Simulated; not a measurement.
# PH₄ (doublet): the correlation ladder at scale of all distances = 1.473, 6-31G, part 2 of 2

Gaussian basis; 6-31G, core rule «outside noble gas», up to 5 orbitals frozen. The steps go on from the part before.

## Step 11: CCSDTQ on UHF

File in.yaml:

```yaml
crystal:
  periodic: [false, false, false]
  atoms:
    - {symbol: P, position_ang: [0.067209, 0.000000, 0.000000]}
    - {symbol: H, position_ang: [0.238003, 0.000000, -2.231106]}
    - {symbol: H, position_ang: [-1.270654, 1.588245, 0.000000]}
    - {symbol: H, position_ang: [-1.270654, -1.588245, 0.000000]}
    - {symbol: H, position_ang: [0.238003, 0.000000, 2.231106]}
basis:
  gaussian: {orbitals: 6-31G}
magnetization: {spin_polarized: true, initial_magnetization: 1}
correlation: {method: ccsdtq, electrons: outside_noble_gas}
```

The run is started by

```bash
$ dft run in.yaml --threads 1 --pin off --events-out ev --progress --plain --max-ram 2393MiB
```

What it wrote, cut to the lines that bear on the results:

```text
Functional definition: HF
  name "HF"
  cite "Fock, Z. Phys. 61, 126 (1930) doi:10.1007/BF01340294"
  parent pbe
[...]
452 factors; integrals over basis functions are off by at most 9.4e-8 eV
[...]
mean field -9326.02990969 eV, -342.7252777712 hartree, gradient 2.2e-6 eV, S^2 2.302433; 11 other end points of the search recorded, 0 dependent functions left out
determinant -9326.02990969 eV, -342.7252777712 hartree, with singles and doubles -9328.75721441 eV, -342.8255043708 hartree
determinant -9325.60633967 eV, -342.7097118599 hartree, with singles and doubles -9328.89852712 eV, -342.8306975170 hartree
determinant -9325.58079288 eV, -342.7087730326 hartree, with singles and doubles -9328.89411056 eV, -342.8305352114 hartree
determinant -9325.17675932 eV, -342.6939250733 hartree, with singles and doubles -9328.33764158 eV, -342.8100853539 hartree
[...]
determinant -9323.79868791 eV, -342.6432818830 hartree, with singles and doubles -9326.30749374 eV, -342.7354787965 hartree
determinant -9325.54485369 eV, -342.7074522918 hartree, with singles and doubles -9328.80432227 eV, -342.8272355526 hartree
determinant -9325.22891095 eV, -342.6958416102 hartree, with singles and doubles -9328.87262913 eV, -342.8297457835 hartree
determinant -9324.49987943 eV, -342.6690501961 hartree, with singles and doubles -9328.82762627 eV, -342.8280919589 hartree
5 core orbitals not correlated: weight in the atoms' cores, before any rotation towards them, 1.000 or more for the frozen orbitals, at most 0.000 for the correlated occupied ones
reference -9326.02990969 eV, -342.7252777712 hartree; 5, 4 occupied and 11, 12 virtual orbitals, 452 factors
second order -1.01580406 eV of doubles, -0.00000000 eV of singles
cycle   1  -1.33697928 eV  change   -3.2e-1 eV  update   8.8e-2
[...]
cycle  24  -2.98226216 eV  change    2.2e-8 eV  update   2.6e-7
Total energy: -9329.01217185 eV, -342.8348738841 hartree
```

It took 35 s on 1 thread of Arm Neoverse V1, shared host; peak memory 0.3 GiB.

From the report: ⟨S²⟩ of the determinant 2.302 (pure doublet: 0.75); correlation -2.9823 eV; T1 0.138; largest double amplitude 0.19. The determinant is far from a pure spin state, so its energy mixes those of several spin states (harmless only where they are near-degenerate, as at dissociation).

## Step 12: CASSCF and MRCISD+Q, 3 electrons in 3 orbitals

Edit in.yaml of step 11 so:

```diff
@@ -10,3 +10,3 @@
   gaussian: {orbitals: 6-31G}
-magnetization: {spin_polarized: true, initial_magnetization: 1}
-correlation: {method: ccsdtq, electrons: outside_noble_gas}
+magnetization: {spin_polarized: false, initial_magnetization: 1}
+correlation: {method: fic_mrcisd_q, electrons: outside_noble_gas, active_space: {window: {electrons: 3, orbitals: 3}}}
```

The command is unchanged.

What it wrote, cut to the lines that bear on the results:

```text
Functional definition: HF
  name "HF"
  cite "Fock, Z. Phys. 61, 126 (1930) doi:10.1007/BF01340294"
  parent pbe
[...]
268 factors; integrals over basis functions are off by at most 1.8e-4 eV
[...]
mean field -9324.19460603 eV, -342.6578316056 hartree, gradient 2.8e-6 eV, S^2 0.750000; 3 other end points of the search recorded, 0 dependent functions left out
reference -9323.74106912 eV, -342.6411644316 hartree; 10, 9 occupied and 11, 12 virtual orbitals, 268 factors
state -9325.82301082 eV, -342.7176743778 hartree
contracted CI cycle   1: correlation 0.00000000 eV, 0.0000000000 hartree, residual 8.98e0 eV
contracted CI cycle   2: correlation -2.57817706 eV, -0.0947462594 hartree, residual 2.58e0 eV
contracted CI cycle   3: correlation -2.83616997 eV, -0.1042273239 hartree, residual 8.91e-1 eV
contracted CI cycle   4: correlation -2.85787794 eV, -0.1050250773 hartree, residual 2.60e-1 eV
[...]
contracted CI cycle   9: correlation -3.13326371 eV, -0.1151453175 hartree, residual 1.36e-2 eV
contracted CI cycle  10: correlation -3.13327047 eV, -0.1151455658 hartree, residual 6.36e-3 eV
contracted CI cycle  11: correlation -3.13327208 eV, -0.1151456252 hartree, residual 3.18e-3 eV
contracted CI cycle  12: correlation -3.13327243 eV, -0.1151456378 hartree, residual 1.30e-3 eV
contracted CI cycle  13: correlation -3.13327248 eV, -0.1151456398 hartree, residual 5.22e-4 eV
state -9325.32451472 eV, -342.6993549841 hartree; corrected -9329.18054745 eV, -342.8410615730 hartree
state -9325.32451472 eV, -342.6993549841 hartree; corrected -9329.18054745 eV, -342.8410615730 hartree
the orbitals are reached from a further start. From the first start the search ends at -9325.82300568 eV, -342.7176741888 hartree
WARN: the results are in doubt because another end's mean lies 0.498 eV lower, and its corrected mean 0.060 eV higher
Total energy: -9329.18054745 eV, -342.8410615730 hartree
In doubt: another end's mean lies 0.498 eV lower, and its corrected mean 0.060 eV higher
```

Run time: 0.78 s. Hardware: 1 thread of Arm Neoverse V1, shared host.

From the report: 9 determinants; active occupations 1.84, 1.00, 0.16. Mind the lines of doubt at the end of the log.

## Step 13: CASSCF and NEVPT2, 3 electrons in 3 orbitals

Edit in.yaml of step 12 so:

```diff
@@ -11,2 +11,2 @@
 magnetization: {spin_polarized: false, initial_magnetization: 1}
-correlation: {method: fic_mrcisd_q, electrons: outside_noble_gas, active_space: {window: {electrons: 3, orbitals: 3}}}
+correlation: {method: sc_nevpt2, electrons: outside_noble_gas, active_space: {window: {electrons: 3, orbitals: 3}}}
```

Same command.

What it wrote, cut to the lines that bear on the results:

```text
Functional definition: HF
  name "HF"
  cite "Fock, Z. Phys. 61, 126 (1930) doi:10.1007/BF01340294"
  parent pbe
[...]
268 factors; integrals over basis functions are off by at most 1.8e-4 eV
[...]
mean field -9324.19460603 eV, -342.6578316056 hartree, gradient 2.8e-6 eV, S^2 0.750000; 3 other end points of the search recorded, 0 dependent functions left out
reference -9323.74106912 eV, -342.6411644316 hartree; 10, 9 occupied and 11, 12 virtual orbitals, 268 factors
state -9325.82301082 eV, -342.7176743778 hartree
state -9325.82301082 eV, -342.7176743778 hartree; corrected -9327.90188182 eV, -342.7940714779 hartree
state -9325.32451472 eV, -342.6993549841 hartree
state -9325.32451472 eV, -342.6993549841 hartree; corrected -9327.46312562 eV, -342.7779474851 hartree
state -9325.82301082 eV, -342.7176743778 hartree; corrected -9327.90188182 eV, -342.7940714779 hartree
Total energy: -9327.90188182 eV, -342.7940714779 hartree
```

Run time: 0.39 s. Hardware: 1 thread of Arm Neoverse V1, shared host.

From the report: 5 determinants; active occupations 1.79, 1.00, 0.21.

## Step 14: CASSCF and MRCISD+Q, 9 electrons in 8 orbitals

Edit in.yaml of step 13 so:

```diff
@@ -11,2 +11,2 @@
 magnetization: {spin_polarized: false, initial_magnetization: 1}
-correlation: {method: sc_nevpt2, electrons: outside_noble_gas, active_space: {window: {electrons: 3, orbitals: 3}}}
+correlation: {method: fic_mrcisd_q, electrons: outside_noble_gas, active_space: {window: {electrons: 9, orbitals: 8}, shells: [{species: H, l: s, shell: 1}, {species: P, l: s, shell: 3}, {species: P, l: p, shell: 3}]}}
```

Same command.

What it wrote, cut to the lines that bear on the results:

```text
Functional definition: HF
  name "HF"
  cite "Fock, Z. Phys. 61, 126 (1930) doi:10.1007/BF01340294"
  parent pbe
[...]
452 factors; integrals over basis functions are off by at most 9.4e-8 eV
[...]
mean field -9324.19475698 eV, -342.6578371528 hartree, gradient 2.9e-6 eV, S^2 0.750000; 3 other end points of the search recorded, 0 dependent functions left out
reference -9324.19475698 eV, -342.6578371528 hartree; 10, 9 occupied and 11, 12 virtual orbitals, 452 factors
state -9328.32570695 eV, -342.8096467640 hartree
contracted CI cycle   1: correlation 0.00000000 eV, 0.0000000000 hartree, residual 5.40e0 eV
contracted CI cycle   2: correlation -0.64230824 eV, -0.0236043925 hartree, residual 1.17e0 eV
contracted CI cycle   3: correlation -0.66904966 eV, -0.0245871215 hartree, residual 2.12e-1 eV
contracted CI cycle   4: correlation -0.66993890 eV, -0.0246198005 hartree, residual 5.12e-2 eV
contracted CI cycle   5: correlation -0.66998897 eV, -0.0246216405 hartree, residual 1.19e-2 eV
contracted CI cycle   6: correlation -0.66999169 eV, -0.0246217405 hartree, residual 2.72e-3 eV
contracted CI cycle   7: correlation -0.66999183 eV, -0.0246217457 hartree, residual 5.96e-4 eV
state -9328.32570695 eV, -342.8096467640 hartree; corrected -9329.00697232 eV, -342.8346828046 hartree
Total energy: -9329.00697232 eV, -342.8346828046 hartree
Checks for a lower state left out: starts, orbital_swaps
```

It took 2.7 s on 1 thread of Arm Neoverse V1, shared host.

From the report: 1,000 determinants; active occupations 1.99, 1.84, 1.84, 1.79, 1.00, 0.21, 0.16, 0.16.

## Step 15: CASSCF and NEVPT2, 9 electrons in 8 orbitals

Edit in.yaml of step 14 so:

```diff
@@ -11,2 +11,2 @@
 magnetization: {spin_polarized: false, initial_magnetization: 1}
-correlation: {method: fic_mrcisd_q, electrons: outside_noble_gas, active_space: {window: {electrons: 9, orbitals: 8}, shells: [{species: H, l: s, shell: 1}, {species: P, l: s, shell: 3}, {species: P, l: p, shell: 3}]}}
+correlation: {method: sc_nevpt2, electrons: outside_noble_gas, active_space: {window: {electrons: 9, orbitals: 8}, shells: [{species: H, l: s, shell: 1}, {species: P, l: s, shell: 3}, {species: P, l: p, shell: 3}]}}
```

Same command.

What it wrote:

```text
Functional definition: HF
  name "HF"
  cite "Fock, Z. Phys. 61, 126 (1930) doi:10.1007/BF01340294"
  parent pbe
  exchange = exact_x
  correlation = 0
452 factors; integrals over basis functions are off by at most 9.4e-8 eV
mean field evaluation 1: about -9323.5781 eV, gradient 4.6e0 eV
mean field evaluation 2: about -9323.5786 eV, gradient 4.6e0 eV
mean field evaluation 4: about -9323.7379 eV, gradient 6.2e-1 eV
mean field evaluation 8: about -9323.7412 eV, gradient 2.6e-2 eV
mean field evaluation 16: about -9323.7412 eV, gradient 2.3e-5 eV
mean field evaluation 32: about -9323.7400 eV, gradient 2.1e-1 eV
mean field -9324.19475698 eV, -342.6578371528 hartree, gradient 2.9e-6 eV, S^2 0.750000; 3 other end points of the search recorded, 0 dependent functions left out
reference -9324.19475698 eV, -342.6578371528 hartree; 10, 9 occupied and 11, 12 virtual orbitals, 452 factors
state -9328.32570695 eV, -342.8096467640 hartree
state -9328.32570695 eV, -342.8096467640 hartree; corrected -9328.85051665 eV, -342.8289331651 hartree
Total energy: -9328.85051665 eV, -342.8289331651 hartree
Checks for a lower state left out: starts, orbital_swaps
```

Wall time 1.9 s (1 thread of Arm Neoverse V1, shared host).

From the report: 1,000 determinants; active occupations 1.99, 1.84, 1.84, 1.79, 1.00, 0.21, 0.16, 0.16.

## Step 16: Full CI

Edit in.yaml of step 15 so:

```diff
@@ -11,2 +11,2 @@
 magnetization: {spin_polarized: false, initial_magnetization: 1}
-correlation: {method: sc_nevpt2, electrons: outside_noble_gas, active_space: {window: {electrons: 9, orbitals: 8}, shells: [{species: H, l: s, shell: 1}, {species: P, l: s, shell: 3}, {species: P, l: p, shell: 3}]}}
+correlation: {method: fci, electrons: outside_noble_gas}
```

Same command.

What it wrote, cut to the lines that bear on the results:

```text
Functional definition: HF
  name "HF"
  cite "Fock, Z. Phys. 61, 126 (1930) doi:10.1007/BF01340294"
  parent pbe
[...]
452 factors; integrals over basis functions are off by at most 9.4e-8 eV
[...]
mean field -9324.19475698 eV, -342.6578371528 hartree, gradient 2.9e-6 eV, S^2 0.750000; 3 other end points of the search recorded, 0 dependent functions left out
[...]
unrestricted determinant -9326.02990969 eV, -342.7252777712 hartree, S^2 2.3024
5 core orbitals not correlated: weight in the atoms' cores, before any rotation towards them, 1.000 or more for the frozen orbitals, at most 0.000 for the correlated occupied ones
reference -9323.74123162 eV, -342.6411704031 hartree; 5, 4 occupied and 11, 12 virtual orbitals, 452 factors
state -9329.01535709 eV, -342.8349909392 hartree
Total energy: -9329.01535709 eV, -342.8349909392 hartree
```

Run time: 23 s. Hardware: 1 thread of Arm Neoverse V1, shared host; peak memory 0.36 GiB.

From the report: 1,989,600 determinants, symmetry A1.

## Step 17: Natural occupations

Natural occupations of the FCI state about the gap (report; correlated orbitals 1 to 10): 1.979, 1.847, 1.840, 1.800, 1.001, 0.199, 0.159, 0.151, 0.007, 0.004. The count of effectively unpaired electrons, Σ n²(2 − n)², is 1.59; a single determinant of this spin has 1.

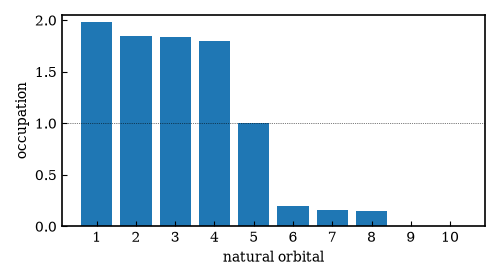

Natural occupations of the FCI state.

## Step 18: Misses and costs

The yardstick is full CI for this spin, exact in this basis with these frozen cores. Rows without a time come out of other runs: HF, MP2 and CCSD of CCSD(T), CCSDT of CCSDT(Q), CASSCF and MRCISD of the multireference runs.

Differences are taken before rounding.

```
          method  energy from the lowest RHF (kcal/mol)  from FCI (kcal/mol)    time
             UHF                                 -42.32               +68.85        
            RMP2                                 -70.42               +40.75        
            UMP2                                 -65.75               +45.42        
            CISD                                 -90.96               +20.21  0.39 s
           RCCSD                                -108.26                +2.91        
           UCCSD                                -105.66                +5.51        
        RCCSD(T)                                -110.83                +0.34   0.9 s
        UCCSD(T)                                -107.52                +3.65   1.4 s
         BCCD(T)                                -110.56                +0.61   1.1 s
          RCCSDT                                -111.20                -0.03        
          UCCSDT                                -110.03                +1.14        
          CISDTQ                                -109.45                +1.72   4.5 s
       RCCSDT(Q)                                -111.26                -0.09   4.3 s
       UCCSDT(Q)                                -110.49                +0.67   4.5 s
         RCCSDTQ                                -111.15                +0.02    33 s
         UCCSDTQ                                -111.10                +0.07    35 s
     CASSCF pair                                 -37.55               +73.62        
     NEVPT2 pair                                 -85.49               +25.68  0.39 s
  CASSCF valence                                 -95.27               +15.90        
  NEVPT2 valence                                -107.37                +3.80   1.9 s
  MRCISD valence                                -110.72                +0.45        
MRCISD+Q valence                                -110.98                +0.19   2.7 s
             FCI                                -111.17                    0    23 s
```

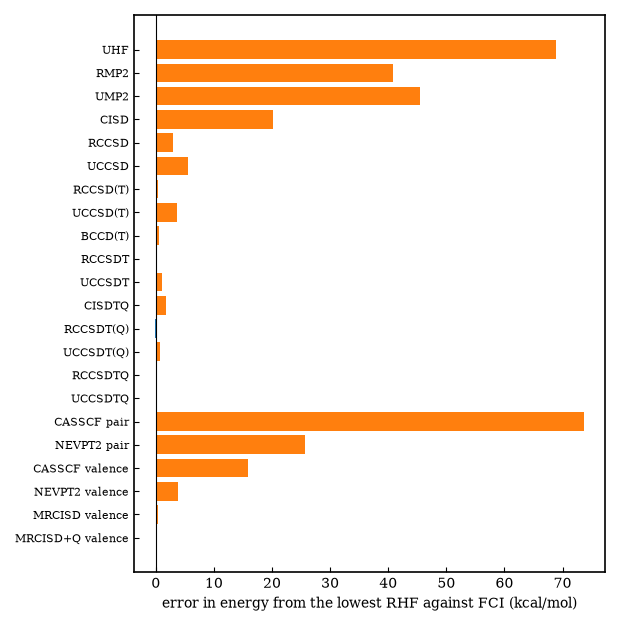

Deviations from FCI, method by method.

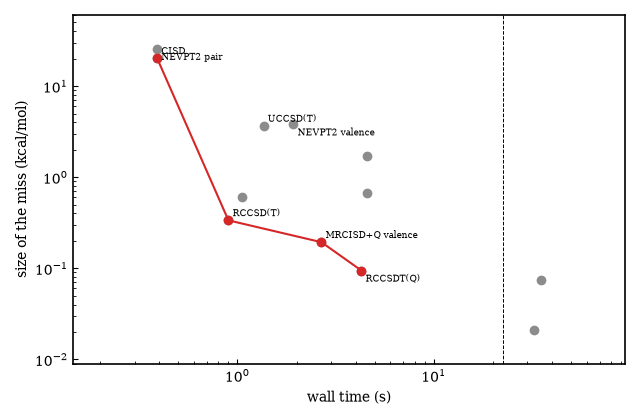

Accuracy for the time spent; red marks the levels that beat every quicker one drawn (of those quicker than the yardstick), and the dashed line is the time of FCI. Only those levels and the largest misses are named. Times are from a shared host.

Not comparable, so not listed: CASSCF and MRCISD+Q, 3 electrons in 3 orbitals (they don't share determinant, frozen orbitals or solution with the rows shown, or repeat one).

Left out of the table: RHF (another determinant or state than the rows shown).

The program flags RCCSD(T), UCCSD(T), BCCD(T), RCCSDT(Q), RCCSDTQ as in doubt (see the logs), so those rows may rest on another solution; read them beside their warnings.

## Step 19: What came out

What follows sums up all 2 parts.

| quantity | value |
| --- | --- |
| FCI below the RHF energy | -4.8208 eV |
| RMP2 from FCI | +40.75 kcal/mol |
| UMP2 from FCI | +45.42 kcal/mol |
| RCCSD from FCI | +2.91 kcal/mol |
| RCCSD(T) from FCI | +0.34 kcal/mol |
| UCCSD(T) from FCI | +3.65 kcal/mol |
| RCCSDT(Q) from FCI | -0.09 kcal/mol |
| UCCSDT(Q) from FCI | +0.67 kcal/mol |
| NEVPT2 pair from FCI | +25.68 kcal/mol |
| NEVPT2 valence from FCI | +3.80 kcal/mol |
| MRCISD+Q valence from FCI | +0.19 kcal/mol |
| levels within 1 kcal/mol (43 meV) | RCCSD(T), BCCD(T), RCCSDT, RCCSDT(Q), UCCSDT(Q), RCCSDTQ, UCCSDTQ, MRCISD valence, MRCISD+Q valence |
| T1 diagnostic | 0.056 |
| effectively unpaired electrons | 1.59 |

What this shows: RCCSD(T) misses by +0.34 kcal/mol, 0.3 % of the correlation energy. CCSD(T) misses by +0.34 kcal/mol on the restricted determinant and by +3.65 kcal/mol on the unrestricted one; the two need not hold the same state or core. RCCSDT(Q) falls below full CI, which methods that aren't variational can do. The occupations show some static correlation. Of the multireference levels listed MRCISD+Q valence comes nearest in total energy (+0.19 kcal/mol), which doesn't show that its space is the better one. Coupled cluster took another determinant than the lowest Hartree-Fock one. These misses are within one basis, not against nature; the frozen cores of restricted and unrestricted runs differ, which can shift their rows.

For cost: RCCSDT(Q) gets within 0.09 kcal/mol in 4.3 s, where FCI took 23 s; the quickest level in the cost chart, CISD, takes 0.39 s and misses by 20.21 kcal/mol.
